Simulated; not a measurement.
## Molecular dynamics, with input and output: CF3NSn

System: CF3NSn.
Method: RKS revPBE/def2-SVP.

The geometry comes from this level: PBE0-D4/def2-TZVP. Figures and captions count atoms from 1; the log counts them from 0 in places.

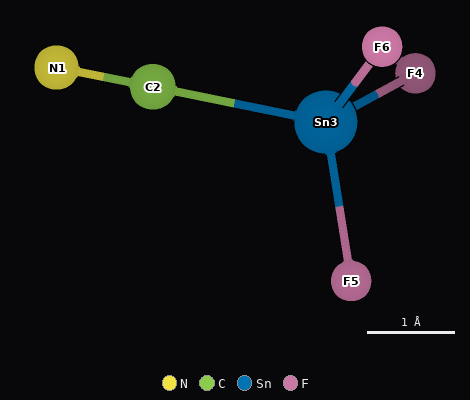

*The starting structure (ball-and-stick view, seen at a tilt; atoms are numbered from 1 in the order of the input). Sticks mark near contacts.*

**Input**
```yaml
crystal:
  periodic: [false, false, false]
  atoms:
    - {symbol: N, position_ang: [1.756244, -1.638914, 1.200683]}
    - {symbol: C, position_ang: [1.003150, -0.938906, 0.684319]}
    - {symbol: Sn, position_ang: [-0.345665, 0.317542, -0.251151]}
    - {symbol: F, position_ang: [-1.763534, -0.650167, -1.014296]}
    - {symbol: F, position_ang: [0.477103, 1.298219, -1.626102]}
    - {symbol: F, position_ang: [-1.085198, 1.548326, 0.960249]}
basis:
  gaussian: {orbitals: def2-SVP}
hamiltonian: {xc: {name: revPBE}}
md: {timestep: 1 fs, n_steps: 20, ensemble: nvt_nose_hoover, temperature: 500, initial_velocities: maxwell_boltzmann, seed: 349}
```

Machine: 4 threads of Arm Neoverse V1, 23 GiB of memory available, shared host.

Launched with:
```bash
dft run in.yaml --threads 4 --pin off --events-out ev --progress --plain --max-ram 10444MiB
```

**Output**
```
Functional definition: revPBE
  name "revPBE"
  cite "Zhang & Yang, Phys. Rev. Lett. 80, 890 (1998) doi:10.1103/PhysRevLett.80.890"
  cite "Perdew, Burke & Ernzerhof, Phys. Rev. Lett. 77, 3865 (1996) doi:10.1103/PhysRevLett.77.3865"
  parameter kappa = 1.245
  parameter beta = 0.06672455060314922
  exchange = pbe_x(kappa = kappa, mu = beta*pi^2/3)
  correlation = pbe_c(beta = beta)
1065 factors; their error is unknown
mean field evaluation 1: about -16489.3811 eV, gradient 7.1e1 eV
mean field evaluation 2: about -16439.8455 eV, gradient 1.7e2 eV
mean field evaluation 4: about -16498.7879 eV, gradient 1.3e1 eV
mean field evaluation 8: about -16499.1186 eV, gradient 4.6e-2 eV
mean field evaluation 16: about -16499.0700 eV, gradient 1.1e-4 eV
mean field -16499.06997614 eV, -606.3296381517 hartree, gradient 4.9e-6 eV, S^2 0.000000; 0 other end points of the search recorded, 0 dependent functions left out
the calculation of the forces begins
reference -16499.07002353 eV, -606.3296398932 hartree; 31, 31 occupied and 65, 65 virtual orbitals, 1065 factors
md step     0: t =     0.00 fs  T =   500.0 K  F+E_penalty+E_count = -16499.06997614 eV  E_kin = 0.258520 eV  conserved = -16498.81145614 eV  (28 SCF iters)
these checks for a lower state are left out or cut short: starts, cluster_reference, orbital_swaps, neighbouring_geometries, increment
1065 factors; their error is unknown
mean field -16499.07641003 eV, -606.3298745928 hartree, gradient 1.6e-5 eV, S^2 0.000000; 0 other end points of the search recorded, 0 dependent functions left out
[... from here on the field's lines of each further geometry are left out, up to the last ...]
md step     1: t =     1.00 fs  T =   510.9 K  F+E_penalty+E_count = -16499.07641003 eV  E_kin = 0.264168 eV  conserved = -16498.81224236 eV  (30 SCF iters)
md step     2: t =     2.00 fs  T =   518.0 K  F+E_penalty+E_count = -16499.08046186 eV  E_kin = 0.267814 eV  conserved = -16498.81264600 eV  (30 SCF iters)
md step     3: t =     3.00 fs  T =   509.4 K  F+E_penalty+E_count = -16499.07580426 eV  E_kin = 0.263373 eV  conserved = -16498.81242661 eV  (31 SCF iters)
md step     4: t =     4.00 fs  T =   490.7 K  F+E_penalty+E_count = -16499.06554595 eV  E_kin = 0.253718 eV  conserved = -16498.81181998 eV  (30 SCF iters)
md step     5: t =     5.00 fs  T =   478.9 K  F+E_penalty+E_count = -16499.05888960 eV  E_kin = 0.247624 eV  conserved = -16498.81125440 eV  (31 SCF iters)
md step     6: t =     6.00 fs  T =   490.3 K  F+E_penalty+E_count = -16499.06456313 eV  E_kin = 0.253479 eV  conserved = -16498.81107248 eV  (30 SCF iters)
md step     7: t =     7.00 fs  T =   529.9 K  F+E_penalty+E_count = -16499.08538396 eV  E_kin = 0.273977 eV  conserved = -16498.81139455 eV  (30 SCF iters)
md step     8: t =     8.00 fs  T =   588.4 K  F+E_penalty+E_count = -16499.11631229 eV  E_kin = 0.304210 eV  conserved = -16498.81208618 eV  (32 SCF iters)
md step     9: t =     9.00 fs  T =   645.6 K  F+E_penalty+E_count = -16499.14661519 eV  E_kin = 0.333789 eV  conserved = -16498.81279386 eV  (32 SCF iters)
md step    10: t =    10.00 fs  T =   681.4 K  F+E_penalty+E_count = -16499.16547914 eV  E_kin = 0.352329 eV  conserved = -16498.81308142 eV  (31 SCF iters)
md step    11: t =    11.00 fs  T =   688.2 K  F+E_penalty+E_count = -16499.16868941 eV  E_kin = 0.355844 eV  conserved = -16498.81271301 eV  (32 SCF iters)
md step    12: t =    12.00 fs  T =   676.6 K  F+E_penalty+E_count = -16499.16198996 eV  E_kin = 0.349839 eV  conserved = -16498.81193027 eV  (32 SCF iters)
md step    13: t =    13.00 fs  T =   668.1 K  F+E_penalty+E_count = -16499.15717484 eV  E_kin = 0.345458 eV  conserved = -16498.81138280 eV  (31 SCF iters)
md step    14: t =    14.00 fs  T =   677.6 K  F+E_penalty+E_count = -16499.16237803 eV  E_kin = 0.350342 eV  conserved = -16498.81156589 eV  (31 SCF iters)
md step    15: t =    15.00 fs  T =   699.9 K  F+E_penalty+E_count = -16499.17482911 eV  E_kin = 0.361880 eV  conserved = -16498.81231355 eV  (31 SCF iters)
md step    16: t =    16.00 fs  T =   714.5 K  F+E_penalty+E_count = -16499.18324585 eV  E_kin = 0.369427 eV  conserved = -16498.81298331 eV  (32 SCF iters)
md step    17: t =    17.00 fs  T =   702.3 K  F+E_penalty+E_count = -16499.17728781 eV  E_kin = 0.363137 eV  conserved = -16498.81308448 eV  (32 SCF iters)
md step    18: t =    18.00 fs  T =   659.8 K  F+E_penalty+E_count = -16499.15506612 eV  E_kin = 0.341131 eV  conserved = -16498.81261904 eV  (30 SCF iters)
md step    19: t =    19.00 fs  T =   599.4 K  F+E_penalty+E_count = -16499.12343477 eV  E_kin = 0.309931 eV  conserved = -16498.81193588 eV  (32 SCF iters)
the calculation of the forces begins
reference -16499.09287801 eV, -606.3304797799 hartree; 31, 31 occupied and 65, 65 virtual orbitals, 1065 factors
1065 factors; their error is unknown
mean field evaluation 192: about -16499.0928 eV, gradient 7.5e-3 eV
mean field -16499.09283066 eV, -606.3304780400 hartree, gradient 2.4e-5 eV, S^2 0.000000; 1 other end points of the search recorded, 0 dependent functions left out
the calculation of the forces begins
reference -16499.09287801 eV, -606.3304797799 hartree; 31, 31 occupied and 65, 65 virtual orbitals, 1065 factors
md step    20: t =    20.00 fs  T =   540.8 K  F+E_penalty+E_count = -16499.09283066 eV  E_kin = 0.279598 eV  conserved = -16498.81142413 eV  (30 SCF iters)
```

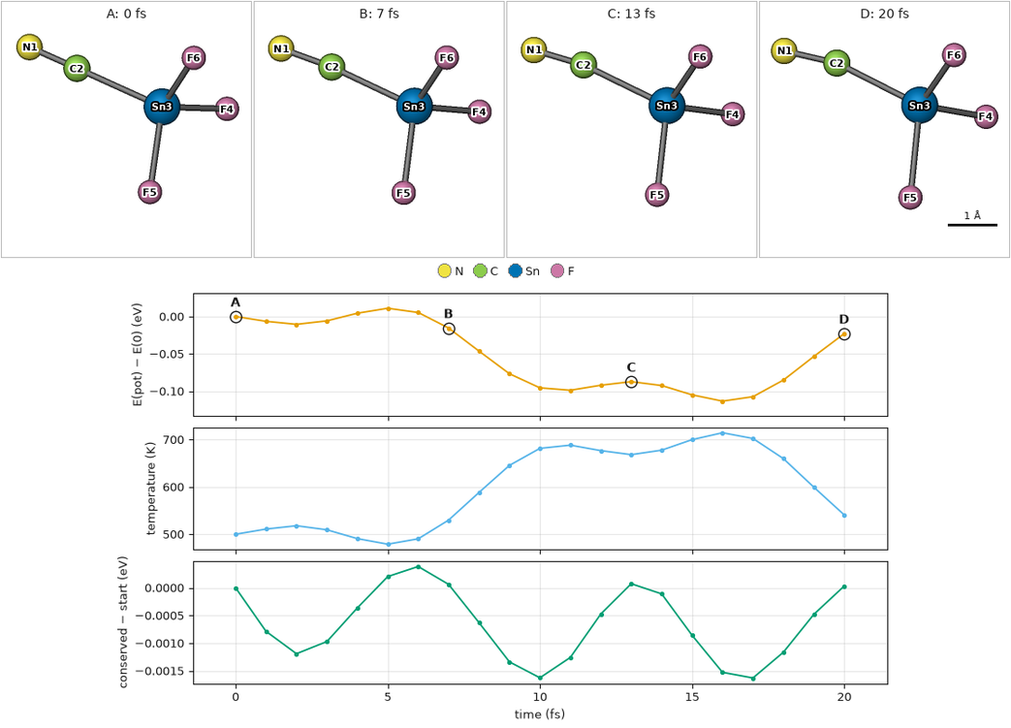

*Frames of the molecular dynamics (ball-and-stick, seen at a tilt) above the curves, on which the letters mark them.*

The trajectory kept here has 21 frames over 20 fs. The temperature starts at 500 K, ranges from 479 to 715 K and averages 664 K over the second half. The potential energy ends 0.023 eV below its first value. The conserved quantity stays within 0.002 eV. After an unweighted best fit of the last frame on the first, the root-mean-square displacement is 0.13 Å.

```
Total energy: -16499.09287801 eV, -606.3304797799 hartree
Atom 0 at     1.844415    -1.675553     1.125341 Å, force    -1.927668     1.368299    -0.615861 eV/Å
Atom 1 at     0.937055    -0.977737     0.765922 Å, force     2.447031    -1.706626     0.893127 eV/Å
Atom 2 at    -0.340556     0.326890    -0.209245 Å, force    -1.305064     0.558578    -1.353564 eV/Å
Atom 3 at    -1.746102    -0.676623    -1.193028 Å, force     0.589763     0.458607     0.735430 eV/Å
Atom 4 at     0.448397     1.229292    -1.778241 Å, force    -0.109199    -0.204795     0.818345 eV/Å
Atom 5 at    -1.129066     1.636862     1.033230 Å, force     0.305136    -0.474063    -0.477476 eV/Å
Dipole moment:     0.026341     0.043371     0.172314 e Å
```

**Trajectory as extended XYZ (Å, eV, eV/Å), 21 frames, from step=0 to step=20**
```
6
Properties=species:S:1:pos:R:3:forces:R:3 step=0 time_fs=0.0 energy=-16499.06998 temperature=500.0
N     1.7562   -1.6389    1.2007    1.9907  -1.8512   1.3689
C     1.0031   -0.9389    0.6843   -1.4951   1.3900  -1.0274
Sn   -0.3457    0.3175   -0.2512    0.7183  -0.6697   0.5015
F    -1.7635   -0.6502   -1.0143   -1.2957  -0.8887  -0.6967
F     0.4771    1.2982   -1.6261    0.7561   0.8955  -1.2569
F    -1.0852    1.5483    0.9602   -0.6743   1.1240   1.1107
6
Properties=species:S:1:pos:R:3:forces:R:3 step=1 time_fs=1.0 energy=-16499.07641 temperature=510.9
N     1.7601   -1.6400    1.1963    1.3564  -1.2560   0.9204
C     0.9948   -0.9368    0.6854   -0.7708   0.7202  -0.5215
Sn   -0.3453    0.3184   -0.2490    0.6112  -0.7017   0.4401
F    -1.7591   -0.6491   -1.0218   -1.2861  -0.8787  -0.6855
F     0.4725    1.2912   -1.6293    0.7954   0.9391  -1.3092
F    -1.0848    1.5484    0.9597   -0.7061   1.1771   1.1557
6
Properties=species:S:1:pos:R:3:forces:R:3 step=2 time_fs=2.0 energy=-16499.08046 temperature=518.0
N     1.7648   -1.6419    1.1926    0.5439  -0.5119   0.3783
C     0.9858   -0.9341    0.6860    0.1462  -0.1132   0.0891
Sn   -0.3449    0.3192   -0.2467    0.4697  -0.6978   0.3512
F    -1.7552   -0.6485   -1.0296   -1.2539  -0.8530  -0.6613
F     0.4684    1.2847   -1.6331    0.8201   0.9657  -1.3378
F    -1.0848    1.5491    0.9598   -0.7260   1.2101   1.1805
6
Properties=species:S:1:pos:R:3:forces:R:3 step=3 time_fs=3.0 energy=-16499.07580 temperature=509.4
N     1.7699   -1.6442    1.1891   -0.2697   0.2172  -0.1374
C     0.9769   -0.9315    0.6867    1.0648  -0.9335   0.6749
Sn   -0.3445    0.3199   -0.2445    0.3083  -0.6677   0.2436
F    -1.7521   -0.6483   -1.0377   -1.2002  -0.8124  -0.6242
F     0.4647    1.2787   -1.6376    0.8299   0.9746  -1.3412
F    -1.0851    1.5504    0.9605   -0.7331   1.2218   1.1843
6
Properties=species:S:1:pos:R:3:forces:R:3 step=4 time_fs=4.0 energy=-16499.06555 temperature=490.7
N     1.7749   -1.6463    1.1855   -0.9428   0.8062  -0.5405
C     0.9689   -0.9297    0.6879    1.8282  -1.6011   1.1386
Sn   -0.3440    0.3206   -0.2422    0.1428  -0.6234   0.1277
F    -1.7495   -0.6485   -1.0462   -1.1266  -0.7586  -0.5745
F     0.4613    1.2731   -1.6428    0.8251   0.9655  -1.3183
F    -1.0858    1.5523    0.9618   -0.7266   1.2113   1.1669
6
Properties=species:S:1:pos:R:3:forces:R:3 step=5 time_fs=5.0 energy=-16499.05889 temperature=478.9
N     1.7792   -1.6479    1.1815   -1.3843   1.1796  -0.7836
C     0.9623   -0.9291    0.6900    2.3320  -2.0272   1.4233
Sn   -0.3435    0.3212   -0.2399   -0.0120  -0.5767   0.0136
F    -1.7475   -0.6492   -1.0550   -1.0353  -0.6931  -0.5131
F     0.4584    1.2681   -1.6486    0.8062   0.9389  -1.2690
F    -1.0869    1.5548    0.9636   -0.7065   1.1786   1.1288
6
Properties=species:S:1:pos:R:3:forces:R:3 step=6 time_fs=6.0 energy=-16499.06456 temperature=490.3
N     1.7825   -1.6487    1.1770   -1.5465   1.3019  -0.8498
C     0.9576   -0.9302    0.6933    2.5191  -2.1671   1.5048
Sn   -0.3431    0.3218   -0.2376   -0.1451  -0.5368  -0.0906
F    -1.7460   -0.6501   -1.0640   -0.9289  -0.6181  -0.4412
F     0.4559    1.2635   -1.6551    0.7744   0.8958  -1.1945
F    -1.0883    1.5579    0.9661   -0.6731   1.1244   1.0713
6
Properties=species:S:1:pos:R:3:forces:R:3 step=7 time_fs=7.0 energy=-16499.08538 temperature=529.9
N     1.7848   -1.6486    1.1720   -1.4106   1.1645  -0.7408
C     0.9550   -0.9330    0.6978    2.3681  -2.0086   1.3820
Sn   -0.3426    0.3224   -0.2353   -0.2510  -0.5085  -0.1804
F    -1.7450   -0.6514   -1.0733   -0.8105  -0.5357  -0.3603
F     0.4539    1.2594   -1.6622    0.7312   0.8379  -1.0965
F    -1.0901    1.5616    0.9691   -0.6273   1.0504   0.9960
6
Properties=species:S:1:pos:R:3:forces:R:3 step=8 time_fs=8.0 energy=-16499.11631 temperature=588.4
N     1.7861   -1.6476    1.1664   -0.9825   0.7795  -0.4727
C     0.9542   -0.9374    0.7034    1.8884  -1.5668   1.0733
Sn   -0.3422    0.3229   -0.2330   -0.3302  -0.4912  -0.2556
F    -1.7444   -0.6530   -1.0827   -0.6834  -0.4480  -0.2723
F     0.4521    1.2557   -1.6699    0.6783   0.7676  -0.9779
F    -1.0922    1.5658    0.9725   -0.5706   0.9588   0.9052
6
Properties=species:S:1:pos:R:3:forces:R:3 step=9 time_fs=9.0 energy=-16499.14662 temperature=645.6
N     1.7867   -1.6462    1.1605   -0.2993   0.1858  -0.0783
C     0.9550   -0.9431    0.7099    1.1266  -0.8892   0.6180
Sn   -0.3418    0.3233   -0.2308   -0.3889  -0.4795  -0.3200
F    -1.7442   -0.6548   -1.0923   -0.5510  -0.3571  -0.1792
F     0.4508    1.2525   -1.6780    0.6174   0.6873  -0.8421
F    -1.0946    1.5705    0.9765   -0.5048   0.8527   0.8016
6
Properties=species:S:1:pos:R:3:forces:R:3 step=10 time_fs=10.0 energy=-16499.16548 temperature=681.4
N     1.7872   -1.6446    1.1545    0.5543  -0.5395   0.3863
C     0.9566   -0.9495    0.7168    0.1811  -0.0664   0.0818
Sn   -0.3414    0.3237   -0.2286   -0.4372  -0.4644  -0.3801
F    -1.7442   -0.6567   -1.1019   -0.4168  -0.2648  -0.0830
F     0.4497    1.2495   -1.6866    0.5505   0.6000  -0.6929
F    -1.0972    1.5757    0.9809   -0.4320   0.7351   0.6879
6
Properties=species:S:1:pos:R:3:forces:R:3 step=11 time_fs=11.0 energy=-16499.16869 temperature=688.2
N     1.7880   -1.6434    1.1488    1.4330  -1.2717   0.8388
C     0.9584   -0.9559    0.7239   -0.7880   0.7626  -0.4420
Sn   -0.3410    0.3241   -0.2264   -0.4865  -0.4358  -0.4438
F    -1.7445   -0.6588   -1.1116   -0.2836  -0.1730   0.0143
F     0.4489    1.2469   -1.6956    0.4795   0.5083  -0.5343
F    -1.1001    1.5812    0.9856   -0.3543   0.6096   0.5670
6
Properties=species:S:1:pos:R:3:forces:R:3 step=12 time_fs=12.0 energy=-16499.16199 temperature=676.6
N     1.7897   -1.6430    1.1437    2.1432  -1.8511   1.1817
C     0.9596   -0.9617    0.7305   -1.5741   1.4249  -0.8459
Sn   -0.3407    0.3245   -0.2242   -0.5469  -0.3848  -0.5181
F    -1.7449   -0.6610   -1.1213   -0.1542  -0.0830   0.1109
F     0.4484    1.2445   -1.7048    0.4060   0.4148  -0.3701
F    -1.1031    1.5870    0.9906   -0.2740   0.4792   0.4415
6
Properties=species:S:1:pos:R:3:forces:R:3 step=13 time_fs=13.0 energy=-16499.15718 temperature=668.1
N     1.7930   -1.6439    1.1393    2.4952  -2.1276   1.3301
C     0.9595   -0.9664    0.7365   -1.9783   1.7607  -1.0381
Sn   -0.3405    0.3248   -0.2221   -0.6252  -0.3058  -0.6075
F    -1.7453   -0.6632   -1.1310   -0.0307   0.0039   0.2052
F     0.4480    1.2423   -1.7142    0.3318   0.3218  -0.2038
F    -1.1063    1.5931    0.9958   -0.1927   0.3470   0.3140
6
Properties=species:S:1:pos:R:3:forces:R:3 step=14 time_fs=14.0 energy=-16499.16238 temperature=677.6
N     1.7980   -1.6463    1.1360    2.3800  -2.0216   1.2484
C     0.9578   -0.9697    0.7417   -1.8881   1.6865  -0.9796
Sn   -0.3403    0.3251   -0.2201   -0.7232  -0.1982  -0.7131
F    -1.7458   -0.6655   -1.1405    0.0854   0.0865   0.2961
F     0.4479    1.2403   -1.7237    0.2582   0.2313  -0.0387
F    -1.1096    1.5993    1.0011   -0.1122   0.2155   0.1868
6
Properties=species:S:1:pos:R:3:forces:R:3 step=15 time_fs=15.0 energy=-16499.17483 temperature=699.9
N     1.8046   -1.6501    1.1334    1.8221  -1.5631   0.9672
C     0.9546   -0.9716    0.7461   -1.3307   1.2346  -0.7024
Sn   -0.3401    0.3254   -0.2180   -0.8373  -0.0668  -0.8321
F    -1.7463   -0.6677   -1.1499    0.1929   0.1642   0.3826
F     0.4478    1.2384   -1.7332    0.1867   0.1445   0.1228
F    -1.1129    1.6057    1.0066   -0.0337   0.0866   0.0620
6
Properties=species:S:1:pos:R:3:forces:R:3 step=16 time_fs=16.0 energy=-16499.18325 temperature=714.5
N     1.8125   -1.6550    1.1316    0.9668  -0.8760   0.5681
C     0.9504   -0.9725    0.7499   -0.4589   0.5361  -0.2939
Sn   -0.3400    0.3256   -0.2161   -0.9593   0.0790  -0.9580
F    -1.7466   -0.6698   -1.1591    0.2912   0.2361   0.4641
F     0.4479    1.2366   -1.7426    0.1183   0.0627   0.2785
F    -1.1163    1.6121    1.0121    0.0419  -0.0379  -0.0588
6
Properties=species:S:1:pos:R:3:forces:R:3 step=17 time_fs=17.0 energy=-16499.17729 temperature=702.3
N     1.8210   -1.6604    1.1301    0.0119  -0.1210   0.1472
C     0.9458   -0.9730    0.7534    0.5182  -0.2372   0.1418
Sn   -0.3400    0.3259   -0.2143   -1.0780   0.2269  -1.0821
F    -1.7468   -0.6717   -1.1680    0.3800   0.3018   0.5403
F     0.4480    1.2348   -1.7519    0.0539  -0.0135   0.4269
F    -1.1196    1.6185    1.0176    0.1140  -0.1570  -0.1742
6
Properties=species:S:1:pos:R:3:forces:R:3 step=18 time_fs=18.0 energy=-16499.15507 temperature=659.8
N     1.8296   -1.6660    1.1287   -0.8629   0.5605  -0.2176
C     0.9415   -0.9737    0.7571    1.4088  -0.9314   0.5173
Sn   -0.3401    0.3262   -0.2125   -1.1817   0.3634  -1.1947
F    -1.7468   -0.6736   -1.1767    0.4593   0.3610   0.6110
F     0.4481    1.2330   -1.7610   -0.0057  -0.0837   0.5669
F    -1.1228    1.6247    1.0230    0.1821  -0.2698  -0.2829
6
Properties=species:S:1:pos:R:3:forces:R:3 step=19 time_fs=19.0 energy=-16499.12344 temperature=599.4
N     1.8375   -1.6711    1.1272   -1.5325   1.0735  -0.4787
C     0.9385   -0.9751    0.7612    2.0774  -1.4405   0.7766
Sn   -0.3403    0.3265   -0.2108   -1.2598   0.4768  -1.2873
F    -1.7466   -0.6752   -1.1850    0.5292   0.4133   0.6761
F     0.4483    1.2312   -1.7698   -0.0602  -0.1475   0.6976
F    -1.1260    1.6309    1.0282    0.2459  -0.3756  -0.3842
6
Properties=species:S:1:pos:R:3:forces:R:3 step=20 time_fs=20.0 energy=-16499.09283 temperature=540.8
N     1.8444   -1.6756    1.1253   -1.9277   1.3683  -0.6159
C     0.9371   -0.9777    0.7659    2.4470  -1.7066   0.8931
Sn   -0.3406    0.3269   -0.2092   -1.3051   0.5586  -1.3536
F    -1.7461   -0.6766   -1.1930    0.5898   0.4586   0.7354
F     0.4484    1.2293   -1.7782   -0.1092  -0.2048   0.8183
F    -1.1291    1.6369    1.0332    0.3051  -0.4741  -0.4775
```

**Summary**

| quantity | value |
| --- | --- |
| outcome | finished |
| mean temperature over the second half | 664 K |
| trajectory | 20 steps, 20 fs |
| ensemble | nvt_nose_hoover |
| temperature in the input | 500 K |
| time step | 1 fs |
| potential energy (last step) | −16499.0929 eV |
| SCF solution under orbital rotations (last step) | stable |
| largest force (length of the vector) (last step) | 3.114 eV/Å |
| dipole moment (last step) | 0.86 D |
| wall time | 19 s (CPU time 68 s) |
| peak memory | 0.39 GiB |

**Notes**

So short a trajectory is not equilibrated. The mean temperature stays far from the 500 K of the thermostat over the second half: the run isn't equilibrated.
